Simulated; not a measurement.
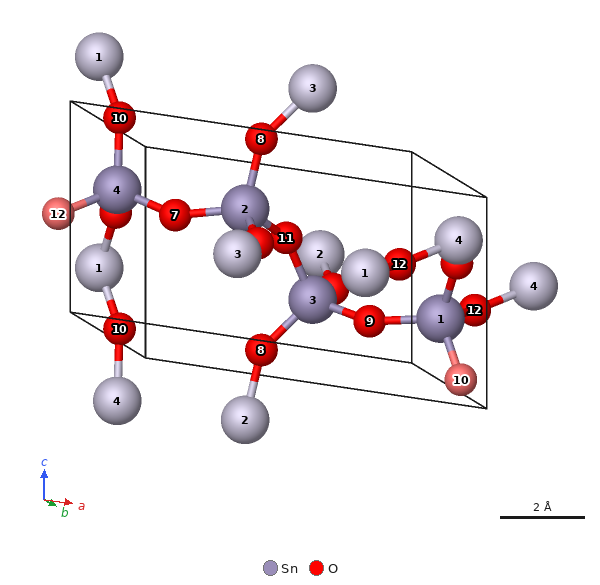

*The starting structure (ball-and-stick view of the cell of the calculation, seen at an oblique angle; neighbours outside the cell are drawn fainter; atoms are numbered from 1 in the order of the input). An atom can appear more than once, as a periodic image.*

Near neighbours in the periodic cell (some may lie outside the picture): Sn has 4 O at 1.72 to 1.73 Å; O has 2 Sn at 1.72 to 1.73 Å.

**Geometry relaxation of SnO2 (part 1 of 3)**

The run: geometry relaxation of SnO2 (12 atoms in the cell). Method and program: DFT r2SCAN, scalar-relativistic, plane waves, PAW, no spin polarisation.

The structure was made by swapping elements on the sites of another compound; it need not be a known phase. It belongs to a series of runs on one base structure; here: Si -> Sn on all its sites, cell and atoms relaxed. Figures and captions count atoms from 1; the log counts them from 0 in places.

Input file:
```yaml
crystal:
  lattice:
    - [8.8704853113, 0.0, 0.0]
    - [0.0, 4.7037936757, 2.6624959159]
    - [0.0, -4.7037936757, 2.6624959159]
  atoms:
    - { symbol: Sn, position: [0.9373349834, 0.6690136387, 0.3399749463] }
    - { symbol: Sn, position: [0.4373349834, 0.3399749463, 0.6690136387] }
    - { symbol: Sn, position: [0.5626650166, 0.6690136387, 0.3399749463] }
    - { symbol: Sn, position: [0.0626650166, 0.3399749463, 0.6690136387] }
    - { symbol: O, position: [0.0, 0.6031111432, 0.6031111432] }
    - { symbol: O, position: [0.5420867428, 0.0314839219, 0.463704477] }
    - { symbol: O, position: [0.25, 0.2625558769, 0.576872859] }
    - { symbol: O, position: [0.4579132572, 0.463704477, 0.0314839219] }
    - { symbol: O, position: [0.75, 0.576872859, 0.2625558769] }
    - { symbol: O, position: [0.0420867428, 0.463704477, 0.0314839219] }
    - { symbol: O, position: [0.5, 0.6031111432, 0.6031111432] }
    - { symbol: O, position: [0.9579132572, 0.0314839219, 0.463704477] }
basis:
  ecutwfc: 500
kpoints:
  mp_grid: { grid: [2, 4, 4] }
hamiltonian:
  xc: r2scan
scf:
  occupations: { method: gaussian, width: 0.1 }
output:
  forces: true
  stress: true
  eigenvalues: true
relax:
  adjacent_minimum: "off"
  f_tol: 0.05
  max_steps: 60
  cell: { stress_tol: 0.5 }
```

Machine: 2 threads of Arm Neoverse V2, 24 GiB of memory available, shared host.

Launched with:
```bash
dft run input.yaml --threads 2 --pin off --max-ram 5120MiB --backend cpu --events-out ev --progress --plain --runs-dir out
```

What the program printed:
```
Engine: dft, aarch64-unknown-linux-gnu
Pseudopotentials: kind: paw
Pseudopotential: Sn, paw, valence charge 14, recommended cutoff 500 eV (meta_gga), Sn.paw
Pseudopotential: O, paw, valence charge 6, recommended cutoff 500 eV (meta_gga), O.paw
Functional definition: r2SCAN
  parameter k0 = 0.174
  parameter k1 = 0.065
  parameter a1 = 4.9479
  exchange = r2scan_x(k0 = k0, k1 = k1, a1 = a1)
  correlation = r2scan_c
Crystal: 12 atoms, lattice volume = 222.185 Å³
Basis set: ecut = 500 eV, 5641 PW (Γ), exchange–correlation on 288×160×160 points (64 copies of the dense FFT grid, shifted against one another)
Bands: 64, of which v1, the nominal top of the filled ones, is band 52 counted from 1 (51 counted from 0)
Symmetry: 4 space group operations
Space group: Ama2 (ITA 40), of the structure as read, at distance tolerance 6.1e-5 Å
k-points: 14 of 32 (time reversal used)
Non-local potential: Sn, projectors of the file, l = 0: 2, l = 1: 2, l = 2: 2, l = 3: 2
Non-local potential: O, projectors of the file, l = 0: 2, l = 1: 2, l = 2: 1
PAW form: soft (Blöchl's): semilocal exchange-correlation on the pseudo side does not see the compensation charge
PAW frozen core: Sn, regenerated for the run's functional (the file was generated under x = pbe(κ = 0.804, μ = 0.2195149727645171), c = pbe(β = 0.06672455060314922))
PAW frozen core: O, regenerated for the run's functional (the file was generated under x = pbe(κ = 0.804, μ = 0.2195149727645171), c = pbe(β = 0.06672455060314922))
PAW one-centre angular grid: Sn, 590 points (default); XC on 249 of its mesh's 2787 points in the sphere
PAW one-centre angular grid: O, 302 points (default); XC on 160 Gauss nodes
Initial density: superposition of atomic densities (neutral atoms: chi_scale 0, normalization atom), corrected by the library's trained network
Initial wavefunctions: pseudopotential atomic-orbital guess
Functional: x = r2scan, c = r2scan; τ floored in thin density (d = 2e-4 eV/Å³)
SCF iter   1: F=—  HF=-28685.860895 eV  |F-HF|=—  |Δ(HF+E_count)|=         —  Δρ=6.84e-3  dr2=5.73e-2  dr2_τ=1.34e0  ethr=1.77e-3  ⟨swp⟩=7.2  Hψ=4392  notcnv=0  defer=28
preconditioner: auto → Resta (q_TF=auto, 2.404 Å⁻¹)  ε∞=2.5  [insulator: Δε(μ)=4.479 eV  Ē_g=20.833 eV  σ=0.100 eV  W_gap=1.00  n_scr=42 (ndim 8)  ℏωp=25.4 eV  f_vac=0.351  D(μ)=0.00/eV (n_scr^D=0)  ε∞_Penn≈2.5]
SCF iter   2: F=—  HF=-28686.129626 eV  |F-HF|=—  |Δ(HF+E_count)|=   2.69e-1  Δρ=4.43e-3  dr2=1.95e-2  dr2_τ=1.37e-3  ethr=5.51e-5  ⟨swp⟩=2.0  Hψ=1842  notcnv=0  defer=90
SCF iter   3: F=—  HF=-28686.133722 eV  |F-HF|=—  |Δ(HF+E_count)|=   4.10e-3  Δρ=6.87e-4  dr2=7.40e-4  dr2_τ=1.01e-4  ethr=1.88e-5  ⟨swp⟩=2.0  Hψ=1215  notcnv=0  defer=90
SCF iter   4: F=—  HF=-28686.133817 eV  |F-HF|=—  |Δ(HF+E_count)|=   9.50e-5  Δρ=2.55e-4  dr2=1.22e-4  dr2_τ=2.62e-5  ethr=7.12e-7  ⟨swp⟩=2.0  Hψ=1534  notcnv=0  defer=90
SCF iter   5: F=—  HF=-28686.133846 eV  |F-HF|=—  |Δ(HF+E_count)|=   2.95e-5  Δρ=9.47e-5  dr2=1.97e-5  dr2_τ=1.34e-6  ethr=1.17e-7  ⟨swp⟩=2.1  Hψ=1227  notcnv=0  defer=90
SCF iter   6: F=—  HF=-28686.134022 eV  |F-HF|=—  |Δ(HF+E_count)|=   1.76e-4  Δρ=4.89e-5  dr2=5.35e-6  dr2_τ=4.61e-7  ethr=1.89e-8  ⟨swp⟩=2.0  Hψ=1194  notcnv=0  defer=90
SCF iter   7: F=—  HF=-28686.134027 eV  |F-HF|=—  |Δ(HF+E_count)|=   4.48e-6  Δρ=2.46e-5  dr2=1.07e-6  dr2_τ=9.57e-8  ethr=5.15e-9  ⟨swp⟩=2.0  Hψ=1163  notcnv=0  defer=90
SCF iter   8: F=-28686.134027 eV  HF=-28686.134027 eV  |F-HF|=7.85e-8  |Δ(HF+E_count)|=   3.07e-7  Δρ=4.30e-6  dr2=3.80e-8  dr2_τ=3.01e-9  ethr=9.62e-11  ⟨swp⟩=13.1  Hψ=5523  notcnv=0
SCF 1 converged in 8 iterations: F = -28686.134027 eV  dr2 = 3.80e-8
  greatest PAW one-centre occupation: 0.996 electrons in one spin orbital (limit 2), on the Sn atom at site 2 (counted from 0), in its partial waves of l = 2
relax step   1: F+E_penalty+E_count = -28686.13402721 eV  Δ(F+E_penalty+E_count) = +0.000e0 eV  max|allowed force component| = 5.407e0 eV/Å  Δτ_max = 0.0000 Å  P = +63.231 GPa  Ω = 222.185 Å³  (8 SCF iters, dr2 threshold 1.00e-7 eV, accepted)
Crystal: 12 atoms, lattice volume = 255.614 Å³
Basis set: ecut = 500 eV, 6483 PW (Γ), exchange–correlation on 288×160×160 points (64 copies of the dense FFT grid, shifted against one another)
Initial density: handed on by an earlier stage of this run
Initial wavefunctions: those handed on with the density
iter 1 solved again at ethr=2.11e-3 eV; its pass at ethr=3.10e-3 eV (dr2=2.20e0 eV) is discarded
SCF iter   1: F=—  HF=-28694.979203 eV  |F-HF|=—  |Δ(HF+E_count)|=         —  Δρ=2.94e-2  dr2=2.22e0  dr2_τ=3.80e0  ethr=2.11e-3  ⟨swp⟩=2.4  Hψ=5149  notcnv=0
preconditioner: auto → Resta (q_TF=auto, 2.349 Å⁻¹)  ε∞=2.5  [insulator: Δε(μ)=3.488 eV  Ē_g=19.326 eV  σ=0.100 eV  W_gap=1.00  n_scr=50 (ndim 8)  ℏωp=23.7 eV  f_vac=0.410  D(μ)=0.00/eV (n_scr^D=0)  ε∞_Penn≈2.5  vacuum switching on, ρ_ref=2.7e-2 e/Å³]
SCF iter   2: F=—  HF=-28696.362041 eV  |F-HF|=—  |Δ(HF+E_count)|=    1.38e0  Δρ=7.95e-3  dr2=2.08e-1  dr2_τ=2.89e-2  ethr=2.11e-3  ⟨swp⟩=3.0  Hψ=1545  notcnv=0
SCF iter   3: F=—  HF=-28696.340897 eV  |F-HF|=—  |Δ(HF+E_count)|=   2.11e-2  Δρ=3.00e-3  dr2=2.72e-2  dr2_τ=1.49e-3  ethr=2.00e-4  ⟨swp⟩=3.2  Hψ=1796  notcnv=0
SCF iter   4: F=—  HF=-28696.343162 eV  |F-HF|=—  |Δ(HF+E_count)|=   2.27e-3  Δρ=6.13e-4  dr2=1.38e-3  dr2_τ=8.42e-5  ethr=2.62e-5  ⟨swp⟩=2.0  Hψ=1130  notcnv=0
SCF iter   5: F=—  HF=-28696.344092 eV  |F-HF|=—  |Δ(HF+E_count)|=   9.29e-4  Δρ=2.98e-4  dr2=1.66e-4  dr2_τ=2.35e-5  ethr=1.32e-6  ⟨swp⟩=2.4  Hψ=1591  notcnv=0
SCF iter   6: F=—  HF=-28696.344296 eV  |F-HF|=—  |Δ(HF+E_count)|=   2.04e-4  Δρ=1.63e-4  dr2=5.04e-5  dr2_τ=7.69e-6  ethr=1.60e-7  ⟨swp⟩=2.0  Hψ=1334  notcnv=0
SCF iter   7: F=—  HF=-28696.344301 eV  |F-HF|=—  |Δ(HF+E_count)|=   4.61e-6  Δρ=3.35e-5  dr2=1.89e-6  dr2_τ=1.79e-7  ethr=4.84e-8  ⟨swp⟩=2.0  Hψ=1190  notcnv=0
SCF iter   8: F=-28696.344303 eV  HF=-28696.344303 eV  |F-HF|=6.11e-8  |Δ(HF+E_count)|=   2.49e-6  Δρ=4.87e-6  dr2=3.64e-8  dr2_τ=5.15e-9  ethr=1.15e-9  ⟨swp⟩=10.9  Hψ=4564  notcnv=0
SCF 2 converged in 8 iterations: F = -28696.344303 eV  dr2 = 3.64e-8
  greatest PAW one-centre occupation: 0.994 electrons in one spin orbital (limit 2), on the Sn atom at site 3 (counted from 0), in its partial waves of l = 2
relax step   2: F+E_penalty+E_count = -28696.34430340 eV  Δ(F+E_penalty+E_count) = -1.021e1 eV  max|allowed force component| = 2.296e0 eV/Å  Δτ_max = 0.0685 Å  P = +21.859 GPa  Ω = 255.614 Å³  energy of the carried Pulay correction = -2.078e-2 eV  (8 SCF iters, dr2 threshold 1.20e-6 eV, accepted)
Crystal: 12 atoms, lattice volume = 285.061 Å³
Basis set: ecut = 500 eV, 7295 PW (Γ), exchange–correlation on 288×160×160 points (64 copies of the dense FFT grid, shifted against one another)
iter 1 solved again at ethr=1.16e-3 eV; its pass at ethr=3.10e-3 eV (dr2=1.20e0 eV) is discarded
SCF iter   1: F=—  HF=-28697.376484 eV  |F-HF|=—  |Δ(HF+E_count)|=         —  Δρ=2.28e-2  dr2=1.22e0  dr2_τ=5.78e0  ethr=1.16e-3  ⟨swp⟩=3.2  Hψ=4778  notcnv=0
preconditioner: auto → Resta (q_TF=auto, 2.306 Å⁻¹)  ε∞=2.4  [insulator: Δε(μ)=2.820 eV  Ē_g=18.730 eV  σ=0.100 eV  W_gap=1.00  n_scr=66 (ndim 8)  ℏωp=22.4 eV  f_vac=0.410  D(μ)=0.00/eV (n_scr^D=0)  ε∞_Penn≈2.4  vacuum switching on, ρ_ref=2.5e-2 e/Å³]
SCF iter   2: F=—  HF=-28698.968851 eV  |F-HF|=—  |Δ(HF+E_count)|=    1.59e0  Δρ=7.64e-3  dr2=1.29e-1  dr2_τ=1.56e-2  ethr=1.16e-3  ⟨swp⟩=3.1  Hψ=1556  notcnv=0
SCF iter   3: F=—  HF=-28698.966642 eV  |F-HF|=—  |Δ(HF+E_count)|=   2.21e-3  Δρ=2.61e-3  dr2=1.42e-2  dr2_τ=1.13e-3  ethr=1.24e-4  ⟨swp⟩=3.1  Hψ=1771  notcnv=0  defer=8
SCF iter   4: F=—  HF=-28698.970149 eV  |F-HF|=—  |Δ(HF+E_count)|=   3.51e-3  Δρ=7.72e-4  dr2=1.61e-3  dr2_τ=2.00e-4  ethr=1.37e-5  ⟨swp⟩=2.1  Hψ=1229  notcnv=0  defer=10
SCF iter   5: F=—  HF=-28698.970292 eV  |F-HF|=—  |Δ(HF+E_count)|=   1.43e-4  Δρ=5.12e-4  dr2=6.37e-4  dr2_τ=9.02e-5  ethr=1.55e-6  ⟨swp⟩=2.0  Hψ=1328  notcnv=0  defer=10
SCF iter   6: F=—  HF=-28698.970368 eV  |F-HF|=—  |Δ(HF+E_count)|=   7.56e-5  Δρ=1.24e-4  dr2=3.32e-5  dr2_τ=2.10e-6  ethr=6.12e-7  ⟨swp⟩=2.0  Hψ=1174  notcnv=0  defer=10
SCF iter   7: F=—  HF=-28698.970397 eV  |F-HF|=—  |Δ(HF+E_count)|=   2.89e-5  Δρ=2.45e-5  dr2=1.28e-6  dr2_τ=1.13e-7  ethr=3.19e-8  ⟨swp⟩=2.0  Hψ=1231  notcnv=0  defer=10
SCF iter   8: F=-28698.970398 eV  HF=-28698.970398 eV  |F-HF|=2.71e-7  |Δ(HF+E_count)|=   1.75e-6  Δρ=1.24e-5  dr2=3.78e-7  dr2_τ=4.91e-8  ethr=1.15e-9  ⟨swp⟩=12.1  Hψ=4582  notcnv=0
SCF 3 converged in 8 iterations: F = -28698.970398 eV  dr2 = 3.78e-7
  greatest PAW one-centre occupation: 0.994 electrons in one spin orbital (limit 2), on the Sn atom at site 1 (counted from 0), in its partial waves of l = 2
relax step   3: F+E_penalty+E_count = -28698.97039817 eV  Δ(F+E_penalty+E_count) = -2.626e0 eV  max|allowed force component| = 4.502e-1 eV/Å  Δτ_max = 0.1411 Å  P = +2.773 GPa  Ω = 285.061 Å³  energy of the carried Pulay correction = -3.684e-2 eV  (8 SCF iters, dr2 threshold 1.20e-6 eV, accepted)
Crystal: 12 atoms, lattice volume = 278.698 Å³
Basis set: ecut = 500 eV, 7095 PW (Γ), exchange–correlation on 288×160×160 points (64 copies of the dense FFT grid, shifted against one another)
iter 1 solved again at ethr=4.24e-4 eV; its pass at ethr=3.10e-3 eV (dr2=4.41e-1 eV) is discarded
SCF iter   1: F=—  HF=-28699.773609 eV  |F-HF|=—  |Δ(HF+E_count)|=         —  Δρ=1.90e-2  dr2=4.41e-1  dr2_τ=7.03e0  ethr=4.24e-4  ⟨swp⟩=2.9  Hψ=4868  notcnv=0
preconditioner: auto → Resta (q_TF=auto, 2.315 Å⁻¹)  ε∞=2.5  [insulator: Δε(μ)=2.762 eV  Ē_g=18.768 eV  σ=0.100 eV  W_gap=1.00  n_scr=54 (ndim 8)  ℏωp=22.7 eV  f_vac=0.363  D(μ)=0.00/eV (n_scr^D=0)  ε∞_Penn≈2.5]
SCF iter   2: F=—  HF=-28699.142128 eV  |F-HF|=—  |Δ(HF+E_count)|=   6.31e-1  Δρ=7.98e-3  dr2=6.34e-2  dr2_τ=1.15e-2  ethr=4.24e-4  ⟨swp⟩=3.0  Hψ=1586  notcnv=0
SCF iter   3: F=—  HF=-28699.159537 eV  |F-HF|=—  |Δ(HF+E_count)|=   1.74e-2  Δρ=3.25e-3  dr2=1.38e-2  dr2_τ=2.30e-3  ethr=6.10e-5  ⟨swp⟩=2.3  Hψ=1402  notcnv=0
SCF iter   4: F=—  HF=-28699.161724 eV  |F-HF|=—  |Δ(HF+E_count)|=   2.19e-3  Δρ=8.29e-4  dr2=1.83e-3  dr2_τ=2.32e-4  ethr=1.33e-5  ⟨swp⟩=2.0  Hψ=1181  notcnv=0
SCF iter   5: F=—  HF=-28699.161818 eV  |F-HF|=—  |Δ(HF+E_count)|=   9.33e-5  Δρ=3.22e-4  dr2=2.32e-4  dr2_τ=1.52e-5  ethr=1.76e-6  ⟨swp⟩=2.0  Hψ=1209  notcnv=0  defer=1
SCF iter   6: F=—  HF=-28699.162192 eV  |F-HF|=—  |Δ(HF+E_count)|=   3.75e-4  Δρ=1.79e-4  dr2=6.94e-5  dr2_τ=7.76e-6  ethr=2.23e-7  ⟨swp⟩=2.0  Hψ=1334  notcnv=0  defer=1
SCF iter   7: F=—  HF=-28699.162198 eV  |F-HF|=—  |Δ(HF+E_count)|=   6.10e-6  Δρ=2.94e-5  dr2=2.35e-6  dr2_τ=2.01e-7  ethr=6.68e-8  ⟨swp⟩=2.1  Hψ=1253  notcnv=0  defer=1
SCF iter   8: F=—  HF=-28699.162202 eV  |F-HF|=—  |Δ(HF+E_count)|=   3.57e-6  Δρ=3.44e-5  dr2=2.82e-6  dr2_τ=3.23e-7  ethr=1.15e-9  ⟨swp⟩=11.3  Hψ=4502  notcnv=0
SCF iter   9: F=-28699.162202 eV  HF=-28699.162202 eV  |F-HF|=7.12e-8  |Δ(HF+E_count)|=   1.39e-7  Δρ=4.78e-6  dr2=4.44e-8  dr2_τ=3.99e-9  ethr=1.15e-9  ⟨swp⟩=3.9  Hψ=3477  notcnv=0
SCF 4 converged in 9 iterations: F = -28699.162202 eV  dr2 = 4.44e-8
  greatest PAW one-centre occupation: 0.993 electrons in one spin orbital (limit 2), on the Sn atom at site 2 (counted from 0), in its partial waves of l = 2
relax step   4: F+E_penalty+E_count = -28699.16220188 eV  Δ(F+E_penalty+E_count) = -1.918e-1 eV  max|allowed force component| = 4.974e-2 eV/Å  Δτ_max = 0.1794 Å  P = -0.403 GPa  Ω = 278.698 Å³  energy of the carried Pulay correction = -3.353e-2 eV  (9 SCF iters, dr2 threshold 1.20e-6 eV, accepted)
```

Cost: the r2SCAN cell relaxation behind this (12 atoms in its input) took 3 min (wall time) on 2 threads of Arm Neoverse V2. The machine was shared, and the program was a development build.
